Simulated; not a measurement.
# V_P in AlP: formation energy and charge states

A P vacancy (V_P) in AlP (F4̄3m), in a supercell of 54 atoms, by r²SCAN. Zero on the horizontal axis is the valence edge.

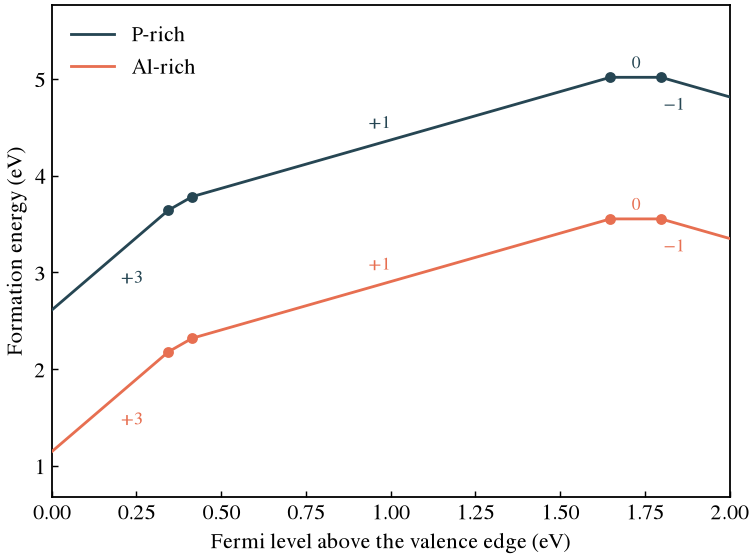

As the Fermi level rises through the gap, the lowest state goes +3 → +2 → +1 → 0 → −1. The transition levels are ε(+3/+2) = 0.34 eV, ε(+2/+1) = 0.41 eV, ε(+1/0) = 1.65 eV and ε(0/−1) = 1.80 eV, counted from the valence edge. The range of +2 and 0 is narrower than the shift that the finite-size corrections give these levels, so it is uncertain. Going from P-rich to Al-rich conditions lowers all formation energies by 1.46 eV and leaves the transition levels where they are. Each limit is set by that element alone; where another compound of these elements is stable, the true range is narrower. Charge states from +3 to −1 were run. Charged states carry corrections for the periodic images and the potential's zero, of up to 0.94 eV. The gap is 2.00 eV in r²SCAN, as a rule still less than the measured one.

Values given without a source come from calculations.

Measured cost of this study's runs, whether or not they are used above, all on 4 threads of Arm Neoverse V1, shared host:

| run | level | formula | atoms | charge | k-mesh | cutoff | runs | wall time |
| --- | --- | --- | --- | --- | --- | --- | --- | --- |
| relaxation of atoms | r2SCAN | Al27P26 | 53 | -1 to +3 | 2×2×2 | 500 eV | 3 | 3.5 to 8.8 min each |
| relaxation of atoms | r2SCAN, spin-polarised | Al27P26 | 53 | -1 to +2 | 2×2×2 | 500 eV | 3 | 12 to 16 min each |
| relaxation of atoms | r2SCAN | AlP | 2 | 0 | 6×6×6 | 500 eV | 1 | 2 s |
| SCF, from a saved state | r2SCAN | Al27P26 | 53 | -1 to +3 | 2×2×2 | 500 eV | 3 | 41 to 64 s each |
| SCF, from a saved state | r2SCAN, spin-polarised | Al27P26 | 53 | 0 | 2×2×2 | 500 eV | 5 | 3.7 to 4.2 min each |
| SCF and fields at the nuclei, from a saved state | r2SCAN, spin-polarised | Al27P26 | 53 | -1 to +2 | 2×2×2 | 500 eV | 3 | 92 s to 1.8 min each |
| SCF and bands | r2SCAN | AlP | 2 | 0 | 6×6×6 | 500 eV | 1 | 2.9 s |
| place-levels (post-processing) | r2SCAN | Al27P26 | 53 | 0 | – | – | 1 | 0.7 s |

Each time is that of one step. Some steps read the files of earlier runs, which need not all be listed here.
